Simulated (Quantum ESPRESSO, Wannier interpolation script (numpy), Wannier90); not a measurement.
# Spin Hall response of Hf, part 2 of 3

Aim: the intrinsic spin Hall conductivity of Hf and its change with filling.

Quantum ESPRESSO and Wannier90; PBE, plane waves, spinors with spin–orbit coupling; Wannier interpolation.

So far. Step 2 (Self-consistent run): The run, held to time reversal, converged; its Fermi energy lies at 14.61 eV on this program's zero.

### 7. Check of the interpolation

Level of this step: PBE plane-wave DFT on spinors with spin-orbit coupling, PseudoDojo norm-conserving fully relativistic potentials; Wannier interpolation (Wannier90).

Before any sum the model is held against the path.

Input file w.win:

```
(the same file with)
geninterp = true
```

The run is started by

```console
> OMP_NUM_THREADS=1 postw90.x w > geninterp.out
```

The log of the run:

```text
[excerpt: banners, tables of k-points and intermediate centres left out]
                                    SYSTEM
                                    ------
                              Lattice Vectors (Ang)
                    a_1     3.196700   0.000000   0.000000
                    a_2    -1.598350   2.768423   0.000000
                    a_3     0.000000   0.000000   5.057800
                   Unit Cell Volume:      44.76062  (Ang^3)
                        Reciprocal-Space Vectors (Ang^-1)
                    b_1     1.965522   1.134795  -0.000000
                    b_2     0.000000   2.269590   0.000000
                    b_3     0.000000  -0.000000   1.242276
 *----------------------------------------------------------------------------*
 |   Site       Fractional Coordinate          Cartesian Coordinate (Ang)     |
 +----------------------------------------------------------------------------+
 | hf   1   0.33333   0.66667   0.25000   |   -0.00000   1.84562   1.26445    |
 | hf   2   0.66667   0.33333   0.75000   |    1.59835   0.92281   3.79335    |
 *----------------------------------------------------------------------------*
 *-------------------------------- POSTW90 -----------------------------------*
 |  Number of Wannier Functions               :                36             |
 |  Number of electrons per state             :                 1             |
 |  Scissor shift applied to conduction bands :             0.000             |
 |  Number of valence bands                   :       not defined             |
 |  Fermi energy (eV)                         :             0.000             |
 |  Output verbosity (1=low, 5=high)          :                 1             |
 |  Timing Level (1=low, 5=high)              :                 1             |
[... cut ...]
 *----------------------------------------------------------------------------*
 *----------------------------------------------------------------------------*
 *------------------------Generic Band Interpolation--------------------------*
 |  Compute Properties at given k-points      :                 T             |
 |  Calculate band gradients                  :                 F             |
 |  Write data into a single file             :                 T             |
 *----------------------------------------------------------------------------*
 *---------------------------------- K-MESH ----------------------------------*
 +----------------------------------------------------------------------------+
 |                    Distance to Nearest-Neighbour Shells                    |
 |                    ------------------------------------                    |
 |          Shell             Distance (Ang^-1)          Multiplicity         |
 |          -----             -----------------          ------------         |
 +----------------------------------------------------------------------------+
 | The b-vectors are chosen automatically                                     |
 | The following shells are used:                       1,  2                 |
 +----------------------------------------------------------------------------+
 |                        Shell   # Nearest-Neighbours                        |
 |                        -----   --------------------                        |
 |                          1               2                                 |
 |                          2               6                                 |
 +----------------------------------------------------------------------------+
 | Completeness relation is fully satisfied [Eq. (B1), PRB 56, 12847 (1997)]  |
 +----------------------------------------------------------------------------+
 |                  b_k Vectors (Ang^-1) and Weights (Ang^2)                  |
 |                  ----------------------------------------                  |
 |            No.         b_k(x)      b_k(y)      b_k(z)        w_b           |
 |            ---        --------------------------------     --------        |
 +----------------------------------------------------------------------------+
 |                           b_k Directions (Ang^-1)                          |
 |                           -----------------------                          |
 |            No.           x           y           z                         |
 |            ---        --------------------------------                     |
 +----------------------------------------------------------------------------+
 Reading restart information from file w.chk :
 written on   at 21:45:15 ... done
 *---------------------------------------------------------------------------*
 |                      Generic Band Interpolation routines                  |
 *---------------------------------------------------------------------------*
 |                                All done.                                  |
 *---------------------------------------------------------------------------*
 *===========================================================================*
 *===========================================================================*
 All done: postw90 exiting
```

Wannier model against the run's bands. The electronic bands at the labelled points (eV, zero at the Fermi level; # counts the bands kept):

```
point     #5     #6     #7     #8    #9   #10   #11   #12
    Γ   0.57   0.57   1.00   1.00  1.38  1.38  1.42  1.42
    M  -2.23  -2.23  -0.86  -0.86  0.73  0.73  0.85  0.85
    K  -1.56  -1.56  -1.44  -1.44  0.32  0.32  0.42  0.42
    Γ   0.57   0.57   1.00   1.00  1.38  1.38  1.42  1.42
    A   0.04   0.04   0.04   0.04  0.94  0.94  0.94  0.94
    L  -0.98  -0.98  -0.98  -0.98  1.12  1.12  1.12  1.12
```

The same for DFT:

```
point     #5     #6     #7     #8    #9   #10   #11   #12
    Γ   0.57   0.57   1.00   1.00  1.38  1.38  1.42  1.42
    M  -2.24  -2.24  -0.82  -0.82  0.74  0.74  0.84  0.84
    K  -1.64  -1.64  -1.48  -1.48  0.30  0.30  0.41  0.41
    Γ   0.57   0.57   1.00   1.00  1.38  1.38  1.42  1.42
    A   0.13   0.13   0.13   0.13  0.93  0.93  0.93  0.93
    L  -0.99  -0.99  -0.99  -0.99  1.09  1.09  1.09  1.09
```

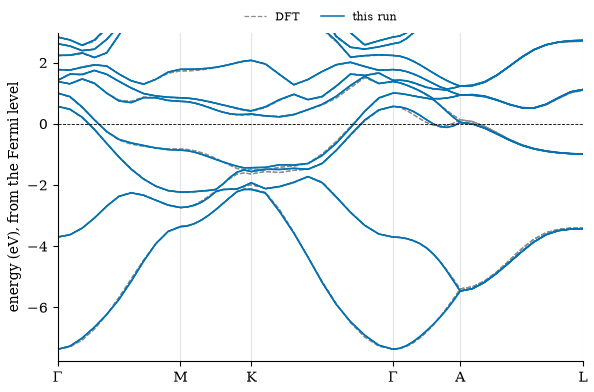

Electronic bands along the path; dashed: DFT.

This step gave:

```
miss along the path near the Fermi energy, r.m.s.  : 0.0295 eV
miss along the path near the Fermi energy, largest : 0.1136 eV
```

### 8. Sums over the zone

The spin Berry curvature peaks sharply where spin–orbit coupling splits states near the Fermi energy, so the sum is repeated on finer meshes, and a temperature smooths the occupation step.

A script takes Wannier90's subspace and gauge as they are, with no iterations of its own, and reads the exact spin matrices. Pairs of states closer than 0.02 eV are damped in the spin and orbital sums (the key broadening serves the optics alone). Meshes are rounded to multiples of the Wannier mesh, and the results are averaged over the point group, which imposes its zeros and equalities. The key l_leaves_out drops the listed p shells from the orbital operator. 

Input file berry.in:

```
seed = w
model = wannier90
reduce_mesh = true
fermi_energy = 14.61366
temperature = 300
threads = 4
electrons = 8
meshes = 30 30 18  60 60 36  90 90 54
outer_window = 7.05 49.4
frozen_window = 7.05 17.61
l_leaves_out = 2 5  # p shells of the metals
broadening = 0.2
```

The run is started by

```console
> python berry.py berry.in
```

The log of the run:

```text
Wannier interpolation of Berry-phase quantities

 bands 74, functions 36, k-points 75 (5 5 3), neighbours 8
 states in the outer window: 68 to 72; frozen: 14 to 20
 subspace: Omega_I = 40.0710 A^2 [...]; least singular value of the projections 3.90e-02; [...]; share on the trial orbitals 0.9628
 total spread 67.8673 A^2
   n      centre (A)                     spread (A^2)
   1    0.0000    1.8456    1.2645     2.3307
   2    0.0000    1.8456    1.2645     2.3307
   3    0.0000    1.8456    1.2644     2.7001
   4    0.0000    1.8456    1.2644     2.7001
   5    0.0000    1.8709    1.2645     2.6092
   6    0.0000    1.8709    1.2645     2.6092
[...]
sums are averaged over 48 operations of the point group (24 with time reversal)
 Fermi level of the model for 8 electrons at 300 K: 14.6194 eV (+6 meV from the typed one)
 model ready after 8 s

 anomalous Hall conductivity at the Fermi level (S/cm)
   mesh            T = 0: yz          zx          xy    |  T: yz          zx          xy       seconds   points summed
   30   30   18          0.0         0.0         0.0  |         0.0         0.0         0.0      12.7     16200
   60   60   36          0.0         0.0         0.0  |         0.0         0.0         0.0       8.2      9975
   90   90   54          0.0         0.0         0.0  |         0.0         0.0         0.0      21.7     27750
 mesh 30 30 18: spin Hall z:xy x:yz y:zx    -369.8     -83.5     124.3; orbital    2663.0    4967.4    5286.3; Nernst   0.000   0.000   0.000
 mesh 60 60 36: spin Hall z:xy x:yz y:zx    -369.5     -81.1     125.8; orbital    2661.5    4967.9    5284.7; Nernst   0.000   0.000   0.000
 mesh 90 90 54: spin Hall z:xy x:yz y:zx    -369.5     -79.2     125.8; orbital    2661.2    4968.7    5285.5; Nernst   0.000   0.000   0.000
 largest part removed by the averaging on the shifted mesh 30 30 18 (noise of model and mesh): ahc 0, shc 2, ohc 5

 at the Fermi level, T = 300 K: states below 8.000, density of states 1.496 /eV a cell
[...]
plasma energies xx yy zz (eV):    3.931    3.931    4.063
[...]
spin Hall conductivity ((hbar/e) S/cm); rows current, columns field
   x         0.0        0.0        0.0
             0.0        0.0      -79.2
             0.0     -125.8        0.0
   y         0.0        0.0       79.2
             0.0        0.0        0.0
           125.8        0.0        0.0
   z         0.0     -369.5        0.0
           369.5        0.0        0.0
             0.0        0.0        0.0
 orbital (atom-centred) Hall conductivity ((hbar/e) S/cm); rows current, columns field
   x         0.0        0.0        0.0
             0.0        0.0     4968.7
             0.0    -5285.5        0.0
   y         0.0        0.0    -4968.7
             0.0        0.0        0.0
          5285.5        0.0        0.0
   z         0.0     2661.2        0.0
         -2661.2        0.0        0.0
             0.0        0.0        0.0
[...]
done after 50 s
```

Run time: 51 s. Hardware: 4 threads; peak memory 0.42 GiB; 2.8 min of CPU time.

The model follows the run's bands within 1.5 eV of the Fermi energy to 30 meV r.m.s. and 114 meV at worst, inside the 50 and 400 meV that were set as limits.

On the meshes from coarse to fine the spin Hall component z:xy at 300 K reads -370, -370 and -370 (hbar/e) S/cm. The last step changes it by under 1 %, so at the Fermi energy the sum has settled for this model.

T = 300 K, mesh [90, 90, 54]. Table of spin Hall conductivity by shift of the Fermi energy, zero at the neutral filling; values in (hbar/e) S/cm:

```
shift of the Fermi energy (eV)   z:xy   x:yz   y:zx
                          -1.4   1256    647    575
                          -1.2    767    459    415
                          -1.0    521    211    203
                          -0.8    436   -7.3    149
                          -0.6  -4.20    249    294
                          -0.4  -92.6    546    563
                          -0.2   -516   94.9    132
                           0.0   -369  -79.2    126
                           0.2    159   -278    323
                           0.4    237   -352   72.5
                           0.6  -66.3   -450   -276
                           0.8   -621   -636   -513
                           1.0  -1077   -978   -810
                           1.2  -1125  -1179  -1209
                           1.4  -1009  -1022  -1065
```

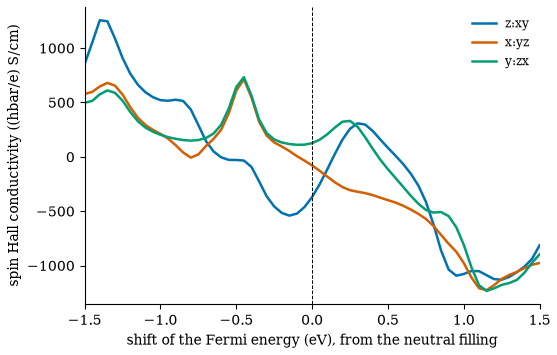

Spin Hall conductivity against shift of the Fermi energy.

Lorentzian half width 0.2 eV; sound only where both levels lie in the frozen window. Interband conductivity against photon energy:

```
photon energy (eV)  Re xx = Re yy (S/cm)  Re zz (S/cm)
             0.000                  1445          2285
             0.500                  2147          4126
             1.000                  4539          6812
             1.500                  5401          7256
             2.000                  6304          8234
             2.500                  7313          5901
             3.000                  6928          5812
             3.500                  5769          5884
             4.000                  5223          5544
             4.500                  5064          4328
             5.000                  4583          4001
             5.500                  4832          4545
             6.000                  4951          4594
```

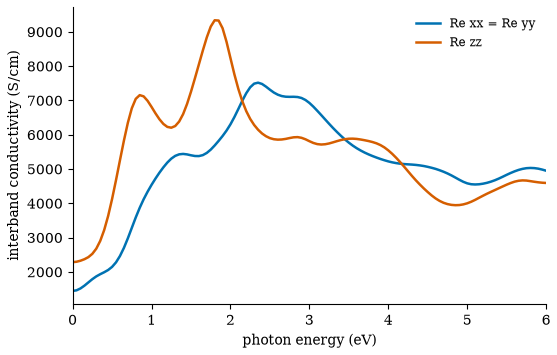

Interband conductivity against photon energy.

(Continued in part 3 of 3.)

[Logs and program files are shortened in this print: banners, set-up blocks, solver, clock and traceback lines can be left out without a mark of their own.]

[Logs are printed without paths, hosts, clocks, repeated set-up lines and the standing remarks that a program may print on its own settings, such as how far it seeks lower states.]

[Hosts, paths, dates, database ids (printed as entryN), source tags and the programs' standing remarks are cut or masked in the printed files.]

[Where a cell is said to come from a database of computed structures, the database is the Materials Project.]

[Lattice constants of own cells that a recipe calls measured were typed without a cited source.]

[This study's Quantum ESPRESSO runs used version 7.5.]
